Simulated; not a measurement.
# Preparing Li2O (Fm-3m) as a host crystal, part 2 of 4

Before any defect goes in: Li2O (Fm-3m) at rest, and how it screens a charge.

Plane-wave PAW DFPT, PBEsol; dielectric tensors, Born charges and zone-centre modes of the host; PAW set soft_1 (the session's first sound run).

So far, mean electronic dielectric tensor: step 2 (dielectric tensors of the host) 2.94.

## (3) Defect free supercell relaxed in its symmetry

This step: plane-wave PAW DFT, PBEsol; relaxation of the defect-free supercell in its symmetry; PAW set soft_1.

System of this step: Li2O (Fm-3m). The cell holds 81 atoms: 54 Li and 27 O. Its edges and angles: a = 9.712 Å, b = 9.712 Å, c = 9.712 Å, α = 60.0°, β = 60.0°, γ = 60.0°.

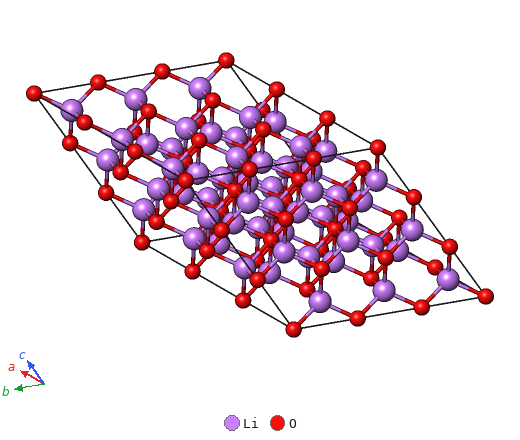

The cell of this step (lithium purple, oxygen red). Some periodic images of atoms are drawn too.

The input, pristine.symmetric/input.yaml:

```yaml
crystal:
  lattice:
    - [0.0, 6.8671892579, 6.8671892579]
    - [6.8671892579, 0.0, 6.8671892579]
    - [6.8671892579, 6.8671892579, 0.0]
  atoms:
    - { symbol: Li, position: [0.25, 0.25, 0.25] }
    - { symbol: Li, position: [0.0833333333, 0.0833333333, 0.0833333333] }
    - { symbol: O, position: [0.0, 0.0, 0.0] }
    - { symbol: Li, position: [0.25, 0.25, 0.5833333333] }
    - { symbol: Li, position: [0.0833333333, 0.0833333333, 0.4166666667] }
    - { symbol: O, position: [0.0, 0.0, 0.3333333333] }
    - { symbol: Li, position: [0.25, 0.25, 0.9166666667] }
    - { symbol: Li, position: [0.0833333333, 0.0833333333, 0.75] }
    - { symbol: O, position: [0.0, 0.0, 0.6666666667] }
    - { symbol: Li, position: [0.25, 0.5833333333, 0.25] }
    - { symbol: Li, position: [0.0833333333, 0.4166666667, 0.0833333333] }
    - { symbol: O, position: [0.0, 0.3333333333, 0.0] }
    - { symbol: Li, position: [0.25, 0.5833333333, 0.5833333333] }
    - { symbol: Li, position: [0.0833333333, 0.4166666667, 0.4166666667] }
    - { symbol: O, position: [0.0, 0.3333333333, 0.3333333333] }
    - { symbol: Li, position: [0.25, 0.5833333333, 0.9166666667] }
    - { symbol: Li, position: [0.0833333333, 0.4166666667, 0.75] }
    - { symbol: O, position: [0.0, 0.3333333333, 0.6666666667] }
    - { symbol: Li, position: [0.25, 0.9166666667, 0.25] }
    - { symbol: Li, position: [0.0833333333, 0.75, 0.0833333333] }
    - { symbol: O, position: [0.0, 0.6666666667, 0.0] }
    - { symbol: Li, position: [0.25, 0.9166666667, 0.5833333333] }
    - { symbol: Li, position: [0.0833333333, 0.75, 0.4166666667] }
    - { symbol: O, position: [0.0, 0.6666666667, 0.3333333333] }
    - { symbol: Li, position: [0.25, 0.9166666667, 0.9166666667] }
    - { symbol: Li, position: [0.0833333333, 0.75, 0.75] }
    - { symbol: O, position: [0.0, 0.6666666667, 0.6666666667] }
    - { symbol: Li, position: [0.5833333333, 0.25, 0.25] }
    - { symbol: Li, position: [0.4166666667, 0.0833333333, 0.0833333333] }
    - { symbol: O, position: [0.3333333333, 0.0, 0.0] }
    - { symbol: Li, position: [0.5833333333, 0.25, 0.5833333333] }
    - { symbol: Li, position: [0.4166666667, 0.0833333333, 0.4166666667] }
    - { symbol: O, position: [0.3333333333, 0.0, 0.3333333333] }
    - { symbol: Li, position: [0.5833333333, 0.25, 0.9166666667] }
    - { symbol: Li, position: [0.4166666667, 0.0833333333, 0.75] }
    - { symbol: O, position: [0.3333333333, 0.0, 0.6666666667] }
    - { symbol: Li, position: [0.5833333333, 0.5833333333, 0.25] }
    - { symbol: Li, position: [0.4166666667, 0.4166666667, 0.0833333333] }
    - { symbol: O, position: [0.3333333333, 0.3333333333, 0.0] }
    - { symbol: Li, position: [0.5833333333, 0.5833333333, 0.5833333333] }
    - { symbol: Li, position: [0.4166666667, 0.4166666667, 0.4166666667] }
    - { symbol: O, position: [0.3333333333, 0.3333333333, 0.3333333333] }
    - { symbol: Li, position: [0.5833333333, 0.5833333333, 0.9166666667] }
    - { symbol: Li, position: [0.4166666667, 0.4166666667, 0.75] }
    - { symbol: O, position: [0.3333333333, 0.3333333333, 0.6666666667] }
    - { symbol: Li, position: [0.5833333333, 0.9166666667, 0.25] }
    - { symbol: Li, position: [0.4166666667, 0.75, 0.0833333333] }
    - { symbol: O, position: [0.3333333333, 0.6666666667, 0.0] }
    - { symbol: Li, position: [0.5833333333, 0.9166666667, 0.5833333333] }
    - { symbol: Li, position: [0.4166666667, 0.75, 0.4166666667] }
    - { symbol: O, position: [0.3333333333, 0.6666666667, 0.3333333333] }
    - { symbol: Li, position: [0.5833333333, 0.9166666667, 0.9166666667] }
    - { symbol: Li, position: [0.4166666667, 0.75, 0.75] }
    - { symbol: O, position: [0.3333333333, 0.6666666667, 0.6666666667] }
    - { symbol: Li, position: [0.9166666667, 0.25, 0.25] }
    - { symbol: Li, position: [0.75, 0.0833333333, 0.0833333333] }
    - { symbol: O, position: [0.6666666667, 0.0, 0.0] }
    - { symbol: Li, position: [0.9166666667, 0.25, 0.5833333333] }
    - { symbol: Li, position: [0.75, 0.0833333333, 0.4166666667] }
    - { symbol: O, position: [0.6666666667, 0.0, 0.3333333333] }
    - { symbol: Li, position: [0.9166666667, 0.25, 0.9166666667] }
    - { symbol: Li, position: [0.75, 0.0833333333, 0.75] }
    - { symbol: O, position: [0.6666666667, 0.0, 0.6666666667] }
    - { symbol: Li, position: [0.9166666667, 0.5833333333, 0.25] }
    - { symbol: Li, position: [0.75, 0.4166666667, 0.0833333333] }
    - { symbol: O, position: [0.6666666667, 0.3333333333, 0.0] }
    - { symbol: Li, position: [0.9166666667, 0.5833333333, 0.5833333333] }
    - { symbol: Li, position: [0.75, 0.4166666667, 0.4166666667] }
    - { symbol: O, position: [0.6666666667, 0.3333333333, 0.3333333333] }
    - { symbol: Li, position: [0.9166666667, 0.5833333333, 0.9166666667] }
    - { symbol: Li, position: [0.75, 0.4166666667, 0.75] }
    - { symbol: O, position: [0.6666666667, 0.3333333333, 0.6666666667] }
    - { symbol: Li, position: [0.9166666667, 0.9166666667, 0.25] }
    - { symbol: Li, position: [0.75, 0.75, 0.0833333333] }
    - { symbol: O, position: [0.6666666667, 0.6666666667, 0.0] }
    - { symbol: Li, position: [0.9166666667, 0.9166666667, 0.5833333333] }
    - { symbol: Li, position: [0.75, 0.75, 0.4166666667] }
    - { symbol: O, position: [0.6666666667, 0.6666666667, 0.3333333333] }
    - { symbol: Li, position: [0.9166666667, 0.9166666667, 0.9166666667] }
    - { symbol: Li, position: [0.75, 0.75, 0.75] }
    - { symbol: O, position: [0.6666666667, 0.6666666667, 0.6666666667] }
basis:
  ecutwfc: 420
  xc_grid: 2
hamiltonian:
  xc: pbesol
  pseudopotentials: { kind: paw, paw: { folder: soft_1 }, xc_functional: pbe }
kpoints:
  mp_grid: { grid: [1, 1, 1] }
scf:
  occupations: { method: fermi_dirac, width: 0.01 }
  max_iter: 100
  lower_state_search: "off"
output:
  forces: true
relax:
  f_tol: 0.015
  max_steps: 60
  escape_saddle: false
checkpoint:
  write: "../pristine.symmetric.run"
  compress: false
  write_wavefunctions: false
  write_every: 100000
```

Started as:

```console
$ dft run input.yaml --threads 4 --pin off --max-ram 9420MiB --backend cpu --events-out ev --progress --plain --runs-dir out
```

Numbers of over 12 decimals in the logs are rounded to 6 here.

Output:

```text
[...]
Crystal: 81 atoms, lattice volume = 647.690 Å³
Basis set: ecut = 420 eV, 12627 PW (Γ), exchange–correlation on 144×144×144 points (8 copies of the dense FFT grid, shifted against one another)
Bands: 243, of which v1, the nominal top of the filled ones, is band 162 counted from 1 (161 counted from 0)
Symmetry: 1296 space group operations
[...]
k-points: 1
[...]
SCF iter   1: F=—  HF=-26184.662338 eV  |F-HF|=—  |Δ(HF+E_count)|=         —  Δρ=4.95e-2  dr2=1.02e1  ethr=3.10e-3  ⟨swp⟩=5.0  Hψ=946  notcnv=0  defer=26
[...]
SCF iter   8: F=-26186.200960 eV  HF=-26186.200960 eV  |F-HF|=5.75e-10  |Δ(HF+E_count)|=   2.46e-8  Δρ=5.23e-7  dr2=8.64e-10  ethr=3.09e-11  ⟨swp⟩=3.0  Hψ=571  notcnv=0
SCF 1 converged in 8 iterations: F = -26186.200960 eV  dr2 = 8.64e-10
[...]
relax step   1: F+E_penalty+E_count = -26186.20095990 eV  Δ(F+E_penalty+E_count) = +0.000e0 eV  max|allowed force component| = 6.717e-25 eV/Å  Δτ_max = 0.0000 Å  (8 SCF iters, accepted)
SCF converged after 8 iterations
Free energy (F): -26186.200960 eV
[...]
Internal energy: -26186.200960 eV  (E = F + TS)
E sigma→0 (E₀):  -26186.200960 eV
Fermi energy:    5.647124 eV
[...]
--- Relaxed structure (1 steps of the walk, 1 accepted, 0 SCFs on fresh bases) ---
  F+E_penalty+E_count = -26186.20095990 eV   max|allowed force component| = 6.717e-25 eV/Å
  atoms:
    - { symbol: Li, position: [0.25, 0.25, 0.25] }
    - { symbol: Li, position: [0.083333, 0.083333, 0.083333] }
    - { symbol: O, position: [0.0, 0.0, 0.0] }
    - { symbol: Li, position: [0.25, 0.25, 0.583333] }
    - { symbol: Li, position: [0.083333, 0.083333, 0.416667] }
    - { symbol: O, position: [0.0, 0.0, 0.333333] }
    - { symbol: Li, position: [0.25, 0.25, 0.916667] }
    - { symbol: Li, position: [0.083333, 0.083333, 0.75] }
    - { symbol: O, position: [0.0, 0.0, 0.666667] }
    - { symbol: Li, position: [0.25, 0.583333, 0.25] }
    - { symbol: Li, position: [0.083333, 0.416667, 0.083333] }
    - { symbol: O, position: [0.0, 0.333333, 0.0] }
    - { symbol: Li, position: [0.25, 0.583333, 0.583333] }
    - { symbol: Li, position: [0.083333, 0.416667, 0.416667] }
    - { symbol: O, position: [0.0, 0.333333, 0.333333] }
    - { symbol: Li, position: [0.250000, 0.583333, 0.916667] }
    - { symbol: Li, position: [0.083333, 0.416667, 0.750000] }
    - { symbol: O, position: [-5.551115123125783e-17, 0.333333, 0.666667] }
    - { symbol: Li, position: [0.25, 0.916667, 0.25] }
    - { symbol: Li, position: [0.083333, 0.75, 0.083333] }
    - { symbol: O, position: [0.0, 0.666667, 0.0] }
    - { symbol: Li, position: [0.250000, 0.916667, 0.583333] }
    - { symbol: Li, position: [0.083333, 0.750000, 0.416667] }
    - { symbol: O, position: [-5.551115123125783e-17, 0.666667, 0.333333] }
    - { symbol: Li, position: [0.250000, 0.916667, 0.916667] }
    - { symbol: Li, position: [0.083333, 0.750000, 0.750000] }
    - { symbol: O, position: [0.0, 0.666667, 0.666667] }
    - { symbol: Li, position: [0.583333, 0.25, 0.25] }
    - { symbol: Li, position: [0.416667, 0.083333, 0.083333] }
    - { symbol: O, position: [0.333333, 0.0, 0.0] }
    - { symbol: Li, position: [0.583333, 0.25, 0.583333] }
    - { symbol: Li, position: [0.416667, 0.083333, 0.416667] }
    - { symbol: O, position: [0.333333, 0.0, 0.333333] }
    - { symbol: Li, position: [0.583333, 0.250000, 0.916667] }
    - { symbol: Li, position: [0.416667, 0.083333, 0.750000] }
    - { symbol: O, position: [0.333333, -5.551115123125783e-17, 0.666667] }
    - { symbol: Li, position: [0.583333, 0.583333, 0.25] }
    - { symbol: Li, position: [0.416667, 0.416667, 0.083333] }
    - { symbol: O, position: [0.333333, 0.333333, 0.0] }
    - { symbol: Li, position: [0.583333, 0.583333, 0.583333] }
    - { symbol: Li, position: [0.416667, 0.416667, 0.416667] }
    - { symbol: O, position: [0.333333, 0.333333, 0.333333] }
    - { symbol: Li, position: [0.583333, 0.583333, 0.916667] }
    - { symbol: Li, position: [0.416667, 0.416667, 0.750000] }
    - { symbol: O, position: [0.333333, 0.333333, 0.666667] }
    - { symbol: Li, position: [0.583333, 0.916667, 0.250000] }
    - { symbol: Li, position: [0.416667, 0.750000, 0.083333] }
    - { symbol: O, position: [0.333333, 0.666667, -5.551115123125783e-17] }
    - { symbol: Li, position: [0.583333, 0.916667, 0.583333] }
    - { symbol: Li, position: [0.416667, 0.750000, 0.416667] }
    - { symbol: O, position: [0.333333, 0.666667, 0.333333] }
    - { symbol: Li, position: [0.583333, 0.916667, 0.916667] }
    - { symbol: Li, position: [0.416667, 0.750000, 0.750000] }
    - { symbol: O, position: [0.333333, 0.666667, 0.666667] }
    - { symbol: Li, position: [0.916667, 0.25, 0.25] }
    - { symbol: Li, position: [0.75, 0.083333, 0.083333] }
    - { symbol: O, position: [0.666667, 0.0, 0.0] }
    - { symbol: Li, position: [0.916667, 0.250000, 0.583333] }
    - { symbol: Li, position: [0.750000, 0.083333, 0.416667] }
    - { symbol: O, position: [0.666667, -5.551115123125783e-17, 0.333333] }
    - { symbol: Li, position: [0.916667, 0.250000, 0.916667] }
    - { symbol: Li, position: [0.750000, 0.083333, 0.750000] }
    - { symbol: O, position: [0.666667, 0.0, 0.666667] }
    - { symbol: Li, position: [0.916667, 0.583333, 0.250000] }
    - { symbol: Li, position: [0.750000, 0.416667, 0.083333] }
    - { symbol: O, position: [0.666667, 0.333333, -5.551115123125783e-17] }
    - { symbol: Li, position: [0.916667, 0.583333, 0.583333] }
    - { symbol: Li, position: [0.750000, 0.416667, 0.416667] }
    - { symbol: O, position: [0.666667, 0.333333, 0.333333] }
    - { symbol: Li, position: [0.916667, 0.583333, 0.916667] }
    - { symbol: Li, position: [0.750000, 0.416667, 0.750000] }
    - { symbol: O, position: [0.666667, 0.333333, 0.666667] }
    - { symbol: Li, position: [0.916667, 0.916667, 0.250000] }
    - { symbol: Li, position: [0.750000, 0.750000, 0.083333] }
    - { symbol: O, position: [0.666667, 0.666667, 0.0] }
    - { symbol: Li, position: [0.916667, 0.916667, 0.583333] }
    - { symbol: Li, position: [0.750000, 0.750000, 0.416667] }
    - { symbol: O, position: [0.666667, 0.666667, 0.333333] }
    - { symbol: Li, position: [0.916667, 0.916667, 0.916667] }
    - { symbol: Li, position: [0.750000, 0.750000, 0.750000] }
    - { symbol: O, position: [0.666667, 0.666667, 0.666667] }
```

Wall time 2.6 s (4 threads of Arm Neoverse V2, shared host); peak memory 0.83 GiB.

The forces vanish from the start, and no atom moves.

[end of part 2 of 4]

[Logs are printed without paths, hosts, clocks, repeated set-up lines and the standing remarks that a program may print on its own settings, such as how far it seeks lower states.]

[Hosts, paths, dates, database ids (printed as entryN), source tags and the programs' standing remarks are cut or masked in the printed files.]

[Runs of the host that timed out are not shown.]

[For some hosts the program warned that the k-mesh of the response run may be too coarse for force constants and the static dielectric constant; such warnings are not always shown.]
